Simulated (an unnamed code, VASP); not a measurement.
## Cross-check of HgF2 between VASP and the unnamed code

Aim: how closely do two programs agree when they are given the same cell, functional and k mesh?

Calculated with the unnamed code; plane waves, with VASP 6.6.1 beside it; single point at LDA.

The database entry behind the starting cell differs from later determinations by our own check (an entry of 1933 in kX units), so it need not match the best structure at ambient conditions.

### 1. The starting structure

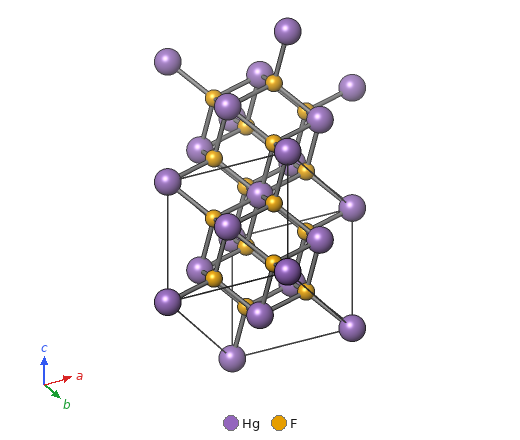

Start, viewed from a free direction; mercury purple, fluorine orange. 1×1×2 cells are drawn. This picture shows the conventional cell, with its axes. Some periodic images of atoms are drawn too.

### 2. The unnamed code: single point, LDA

The unnamed code runs on its default PAW (the set named soft_2) files.

A single point gives forces, pressure and levels at one fixed geometry, so differences don't come from the geometry; what else differs is listed under the comparison.

input.yaml

```yaml
crystal:
  lattice:
    - [0.0, 2.77, 2.77]
    - [2.77, 0.0, 2.77]
    - [2.77, 2.77, 0.0]
  atoms:
    - { symbol: Hg, position: [0.0, 0.0, 0.0] }
    - { symbol: F, position: [0.75, 0.75, 0.75] }
    - { symbol: F, position: [0.25, 0.25, 0.25] }
hamiltonian:
  xc: lda
  pseudopotentials: { kind: paw }
kpoints:
  mp_grid: { grid: [6, 6, 6] }
scf:
  occupations: { method: gaussian, width: 0.01 }
  n_extra_bands: 4
output:
  forces: true
  stress: true
  eigenvalues: true
```

Command:

```bash
> dft run input.yaml --threads 2 --pin off --max-ram 4608MiB --backend cpu --events-out ev --progress --plain --runs-dir out
```

Numbers of over 12 decimals in the logs are rounded to 6 here.

The program printed:

```text
scf.n_extra_bands = 4 over 17 filled bands (N_el = 34.0): the run solves 21 bands
Engine: dft, aarch64-unknown-linux-gnu
Pseudopotentials: kind: paw
Pseudopotential: Hg, paw, valence charge 20, recommended cutoff 420 eV (normal), Hg.paw
Pseudopotential: F, paw, valence charge 7, recommended cutoff 420 eV (normal), F.paw
Functional definition: SPW92
  exchange = slater_x
  correlation = pw_c
Crystal: 3 atoms, lattice volume = 42.508 Å³
Basis set: ecut = 420 eV, 869 PW (Γ)
Bands: 21, of which v1, the nominal top of the filled ones, is band 17 counted from 1 (16 counted from 0)
Symmetry: 48 space group operations
Space group: Fm-3m (ITA 225), of the structure as read, at distance tolerance 3.5e-5 Å
k-points: 16 of 216
Non-local potential: Hg, projectors of the file, l = 0: 3, l = 1: 2, l = 2: 2, l = 3: 1
Non-local potential: F, projectors of the file, l = 0: 2, l = 1: 2, l = 2: 1
PAW form: soft (Blöchl's): semilocal exchange-correlation on the pseudo side does not see the compensation charge
PAW frozen core: Hg, regenerated for the run's functional, and the local potential with it (the file was generated under x = pbe(κ = 0.804, μ = 0.219515), c = pbe(β = 0.066725))
PAW frozen core: F, regenerated for the run's functional, and the local potential with it (the file was generated under x = pbe(κ = 0.804, μ = 0.219515), c = pbe(β = 0.066725))
PAW one-centre angular grid: Hg, 590 points (default); XC on 64 Gauss nodes
PAW one-centre angular grid: F, 110 points (default); XC on 64 Gauss nodes
Initial density: superposition of atomic densities (neutral atoms: chi_scale 0, normalization atom), corrected by the library's trained network
Initial wavefunctions: pseudopotential atomic-orbital guess
Functional: x = slater, c = lda
SCF iter   1: F=—  HF=-15108.584051 eV  |F-HF|=—  |Δ(HF+E_count)|=         —  Δρ=2.24e-2  dr2=1.53e-1  ethr=1.77e-3  ⟨swp⟩=5.0  Hψ=1420  notcnv=0
preconditioner: auto → none  [insulator: Δε(μ)=0.495 eV  Ē_g=14.551 eV  σ=0.010 eV  W_gap=1.00  n_scr=14 (ndim 8)  ℏωp=29.0 eV  f_vac=0.141  D(μ)=0.00/eV (n_scr^D=0)  ε∞_Penn≈5.0]
SCF iter   2: F=—  HF=-15108.557551 eV  |F-HF|=—  |Δ(HF+E_count)|=   2.65e-2  Δρ=1.46e-2  dr2=5.38e-2  ethr=4.51e-4  ⟨swp⟩=2.0  Hψ=736  notcnv=0
SCF iter   3: F=—  HF=-15108.542175 eV  |F-HF|=—  |Δ(HF+E_count)|=   1.54e-2  Δρ=2.06e-3  dr2=8.75e-4  ethr=1.58e-4  ⟨swp⟩=2.0  Hψ=593  notcnv=0
SCF iter   4: F=—  HF=-15108.541876 eV  |F-HF|=—  |Δ(HF+E_count)|=   3.00e-4  Δρ=7.51e-4  dr2=7.36e-5  ethr=2.57e-6  ⟨swp⟩=1.1  Hψ=434  notcnv=0
SCF iter   5: F=—  HF=-15108.541839 eV  |F-HF|=—  |Δ(HF+E_count)|=   3.69e-5  Δρ=2.14e-5  dr2=1.06e-7  ethr=2.16e-7  ⟨swp⟩=2.0  Hψ=608  notcnv=0
SCF iter   6: F=-15108.541839 eV  HF=-15108.541839 eV  |F-HF|=5.60e-10  |Δ(HF+E_count)|=   1.11e-8  Δρ=2.82e-6  dr2=1.74e-9  ethr=2.94e-10  ⟨swp⟩=4.6  Hψ=1142  notcnv=0
SCF 1 converged in 6 iterations: F = -15108.541839 eV  dr2 = 1.74e-9
  greatest PAW one-centre occupation: 1.000 electrons in one spin orbital (limit 2), on the Hg atom at site 0 (counted from 0), in its partial waves of l = 0
SCF converged after 6 iterations
Free energy (F): -15108.541839 eV
Harris-Foulkes:  -15108.541839 eV  (|F-HF|=5.60e-10)
Internal energy: -15108.541839 eV  (E = F + TS)
E sigma→0 (E₀):  -15108.541839 eV
Fermi energy:    6.910347 eV
--- Per-component energies (eV) ---
  E_band       = -498.690674
  E_kinetic    = 1008.688460
  E_local      = -3822.232452  (includes V_loc(G=0)·N_el)
  E_nonlocal   = 236.683164
  E_hartree    = 1558.108509
  E_xc         = -371.093022
  E_vxc        = -458.946501  (∫ρ·V_xc dr)
  E_paw        = -10029.738776  (= ΣΔE_a)
  E_vpaw       = -579.104445  (= ΣTr[D̂ρ^β])
  E_aug_tail   = 0.004940  (compensation charges beyond the density's cutoff)
  E_ewald      = -3689.765260
  E_core_change = 0.802596  (= ΣΔE_core)
  E_smearing   = -0.000000  (= −TS)
  E_closure    = -0.000000  (closes the sum)
  Σ components = -15108.541839   (vs F -15108.541839, Δ=0.00e0)
--- Forces (eV/Å), atoms counted from 1 ---
  atom   1  Hg    -0.00000000     0.00000000     0.00000000
  atom   2  F      0.00000000    -0.00000000     0.00000000
  atom   3  F      0.00000000    -0.00000000     0.00000000
  max |Σ_I F_I| component: 2.31e-17 eV/Å
--- Stress (GPa, compression-positive) ---
       -5.027319       0.000000      -0.000000
       -0.000000      -5.027319       0.000000
        0.000000       0.000000      -5.027319
  P = ⅓ Tr σ = -5.0273 GPa (-50.273 kbar)
--- Band table (eV; the first three rows and the last of 16) ---
  k-point 0: bands = [... 13 lower, 5.0108, 6.5627, 6.5627, 6.5627, 7.2578, 18.0489, 18.0489, 18.0489]
  k-point 1: bands = [... 13 lower, 4.9564, 6.1512, 6.4921, 6.4921, 8.3880, 16.6449, 18.4134, 18.4134]
  k-point 2: bands = [... 13 lower, 4.6077, 5.0658, 6.4427, 6.4427, 10.1180, 15.1361, 19.2033, 19.2033]
  k-point 15: bands = [... 13 lower, 4.3905, 5.3646, 5.6349, 6.3833, 11.6531, 15.9486, 17.1540, 18.0051]
```

Wall time 0.72 s (2 threads of Arm Neoverse V2, shared host); peak memory 0.27 GiB; 1 s of CPU time.

In the SCF lines HF is the Harris–Foulkes energy and dr2 the Hartree energy of the density residual, in eV; the loop may stop once dr2 is under the threshold and the program's other checks hold. Hψ counts applications of the Hamiltonian.

The run ends at a pressure of -5.03 GPa.

### 3. VASP: single point, LDA

The same cell, functional (in two slightly different forms), mesh and smearing now go to VASP, with its own data sets and cutoff.

Lines of VASP's logs that name or quote its potential files are left out.

INCAR

```
SYSTEM = HgF2
PREC = Accurate
ENCUT = 520
EDIFF = 1E-07
NELM = 100
ISMEAR = 0
SIGMA = 0.01
LREAL = .FALSE.
ALGO = Normal
GGA = CA
NBANDS = 19
LORBIT = 11
LWAVE = .FALSE.
LCHARG = .FALSE.
KPAR = 2
```

POSCAR

```
HgF2
1.0
    0.0000000000      2.7700000000      2.7700000000
    2.7700000000      0.0000000000      2.7700000000
    2.7700000000      2.7700000000      0.0000000000
Hg F
1 2
Direct
    0.0000000000      0.0000000000      0.0000000000
    0.7500000000      0.7500000000      0.7500000000
    0.2500000000      0.2500000000      0.2500000000
```

KPOINTS

```
Automatic mesh
0
Gamma
6 6 6
0 0 0
```

PAW data sets: Hg and F (PBE family, release 64).

Command:

```bash
> mpirun -np 2 vasp_std
```

The program printed:

```text
[banner, memory and clock lines left out]
running    2 mpi-ranks, on    1 nodes
 distrk:  each k-point on    1 cores,    2 groups
 distr:  one band on    1 cores,    1 groups

 POSCAR found type information on POSCAR HgF
 POSCAR found :  2 types and       3 ions
|                                                                             |
|               ----> ADVICE to this user running VASP <----                  |
|                                                                             |
|     You enforced a specific xc type in the INCAR file but a different       |
|     [... a line on the potential file left out ...]
|     I HOPE YOU KNOW WHAT YOU ARE DOING!                                     |
|                                                                             |

 LDA part: xc-table for (Slater(with rela. corr.)+CA(PZ))
 , standard interpolation
 POSCAR, INCAR and KPOINTS ok, starting setup
 FFT: planning ... GRIDC
 FFT: planning ... GRID_SOFT
 FFT: planning ... GRID
 WAVECAR not read
 entering main loop
       N       E                     dE             d eps       ncg     rms          rms(c)
DAV:   1     0.202916363314E+03    0.20292E+03   -0.15140E+04   616   0.136E+03
DAV:   2    -0.210627314357E+01   -0.20502E+03   -0.19665E+03   641   0.350E+02
DAV:   3    -0.113715955254E+02   -0.92653E+01   -0.92305E+01   665   0.798E+01
DAV:   4    -0.114171110470E+02   -0.45516E-01   -0.45513E-01   671   0.589E+00
DAV:   5    -0.114172742378E+02   -0.16319E-03   -0.16319E-03   665   0.323E-01    0.968E+00
DAV:   6    -0.100243930997E+02    0.13929E+01   -0.37392E+00   774   0.295E+01    0.809E+00
DAV:   7    -0.999179159794E+01    0.32602E-01   -0.44948E-01   623   0.671E+00    0.499E+00
DAV:   8    -0.995986961537E+01    0.31922E-01   -0.14820E-01   638   0.359E+00    0.650E-01
DAV:   9    -0.995355140222E+01    0.63182E-02   -0.21134E-02   665   0.157E+00    0.145E-01
DAV:  10    -0.995348125245E+01    0.70150E-04   -0.22591E-03   635   0.582E-01    0.920E-02
DAV:  11    -0.995349056197E+01   -0.93095E-05   -0.94051E-05   674   0.115E-01    0.400E-02
DAV:  12    -0.995349440250E+01   -0.38405E-05   -0.11318E-05   629   0.489E-02    0.873E-03
DAV:  13    -0.995349441114E+01   -0.86438E-08   -0.49156E-06   668   0.202E-02    0.437E-03
DAV:  14    -0.995349429564E+01    0.11550E-06   -0.52734E-07   653   0.608E-03    0.203E-03
DAV:  15    -0.995349429440E+01    0.12406E-08   -0.11120E-08   337   0.121E-03
   1 F= -.99534943E+01 E0= -.99534943E+01  d E =-.139281E-74
```

From OUTCAR (step 3):

```text
ion  position               nearest neighbor table
   1  0.000  0.000  0.000-   2 2.40   3 2.40   2 2.40   2 2.40   2 2.40   3 2.40   3 2.40   3 2.40

  LATTYP: Found a face centered cubic cell.
 ALAT       =     5.5400000000

 Subroutine GETGRP returns: Found 48 space group operations
 (whereof 48 operations were pure point group operations)

The static configuration has the point symmetry O_h .

 Found     16 irreducible k-points:

   k-points           NKPTS =     16   k-points in BZ     NKDIM =     16   number of bands    NBANDS=     19

   dimension x,y,z NGX =    30 NGY =   30 NGZ =   30
   dimension x,y,z NGXF=    60 NGYF=   60 NGZF=   60

   ENCUT  =  520.0 eV  38.22 Ry    6.18 a.u.   7.28  7.28  7.28*2*pi/ulx,y,z

   NELECT =      26.0000    total number of electrons

 k-points in reciprocal lattice and weights: Automatic mesh
   0.00000000  0.00000000  0.00000000       0.005
   0.16666667  0.00000000  0.00000000       0.037
   0.33333333  0.00000000  0.00000000       0.037
   0.50000000  0.00000000  0.00000000       0.019
   0.16666667  0.16666667  0.00000000       0.028
   0.33333333  0.16666667  0.00000000       0.111
   0.50000000  0.16666667  0.00000000       0.111
  -0.33333333  0.16666667  0.00000000       0.111
  -0.16666667  0.16666667  0.00000000       0.056
[...]
-0.33333333  0.33333333  0.16666667       0.111
  -0.33333333  0.50000000  0.16666667       0.056

 average (electrostatic) potential at core
       1 -40.9525       2 -77.9860       3 -77.9860

 E-fermi :  -1.1835

 k-point     1 :       0.0000    0.0000    0.0000
  band No.  band energies     occupation
    ...
      9      -2.8682      2.00000
     10      -2.8682      2.00000
     11      -1.3111      2.00000
     12      -1.3111      2.00000
     13      -1.3111      2.00000
     14      -0.6290      0.00000
     15      10.1693      0.00000
     16      10.1693      0.00000
     17      10.1693      0.00000
     18      13.7426      0.00000
    ...

 k-point     2 :       0.1667    0.0000    0.0000
  band No.  band energies     occupation
    ...
      9      -2.9239      2.00000
     10      -2.9239      2.00000
     11      -1.7250      2.00000
     12      -1.3825      2.00000
     13      -1.3825      2.00000
     14       0.5067      0.00000
     15       8.7643      0.00000
     16      10.5326      0.00000
     17      10.5326      0.00000
     18      15.6469      0.00000
    ...

 k-point     3 :       0.3333    0.0000    0.0000
  band No.  band energies     occupation
    ...
      9      -3.2743      2.00000
     10      -3.2743      2.00000
     11      -2.8131      2.00000
     12      -1.4325      2.00000
     13      -1.4325      2.00000
     14       2.2444      0.00000
     15       7.2531      0.00000
     16      11.3205      0.00000
     17      11.3205      0.00000
     18      16.3494      0.00000
    ...

  Total       -1.1050884     -1.1050884     -1.1050884      0.0000000      0.0000000      0.0000000
  in kB      -41.6522339    -41.6522339    -41.6522339      0.0000000      0.0000000      0.0000000
  external PRESSURE =     -41.6522339 kB  Pullay stress =       0.0000000 kB

  energy-cutoff  :      520.00
  volume of cell :       42.51
      direct lattice vectors                 reciprocal lattice vectors
     0.000000000  2.770000000  2.770000000    -0.180505415  0.180505415  0.180505415
     2.770000000  0.000000000  2.770000000     0.180505415 -0.180505415  0.180505415
     2.770000000  2.770000000  0.000000000     0.180505415  0.180505415 -0.180505415

 POSITION                                       TOTAL-FORCE (eV/Angst)
 -----------------------------------------------------------------------------------
      0.00000      0.00000      0.00000        -0.000000      0.000000      0.000000
      4.15500      4.15500      4.15500        -0.000000     -0.000000     -0.000000
      1.38500      1.38500      1.38500         0.000000      0.000000      0.000000
 -----------------------------------------------------------------------------------
    total drift:                                0.000000     -0.000000      0.000000

  FREE ENERGIE OF THE ION-ELECTRON SYSTEM (eV)
  ---------------------------------------------------
  free  energy   TOTEN  =        -9.9534942944 eV

  energy  without entropy=       -9.9534942944  energy(sigma->0) =       -9.95349429

 total charge
# of ion       s       p       d       tot
------------------------------------------
    1        0.382   0.231   9.578  10.191
    2        1.736   4.263   0.000   5.998
    3        1.736   4.263   0.000   5.998
--------------------------------------------------
tot          3.853   8.756   9.578  22.187

[... 3 further parts left out ...]
```

The run ends at a pressure of -4.17 GPa.

### 4. Side by side

Known differences besides the PAW data sets themselves: the two LDA forms differ slightly; the data sets hold 34 valence electrons in the unnamed code (default PAW (the set named soft_2) files) and 26 in VASP; the cutoff is 420 eV in the unnamed code and 520 eV in VASP; the unnamed code makes its cores anew for this functional, VASP keeps those of its PBE data sets. Total energies have different zeros and are not compared.

Compared:

| quantity | unnamed code | VASP | difference |
| --- | --- | --- | --- |
| pressure (GPa) | -5.03 | -4.17 | -0.86 |
| gap on the k mesh (eV) | 0.695 | 0.682 | +0.013 |

The unnamed code's pressure holds a Pulay correction of 0.82 GPa; VASP's holds none.

### 5. Results

| Quantity | Value |
| --- | --- |
| difference in gap on the k mesh (single point, LDA) | 0.013 eV |
| difference in pressure (single point, LDA) | -0.86 GPa |

The difference in pressure is -0.86 GPa (single point, LDA), within the 1 GPa picked in this series as the mark of a large difference. How closely two codes agree says nothing of how well the functional describes the real material.

[Lines on the potential files, build, host, timing and source positions are cut from VASP's logs without a mark.]

[Logs are printed without paths, hosts, clocks, repeated set-up lines and the standing remarks that a program may print on its own settings, such as how far it seeks lower states.]

[Hosts, paths, dates, database ids (printed as entryN), source tags and the programs' standing remarks are cut or masked in the printed files.]
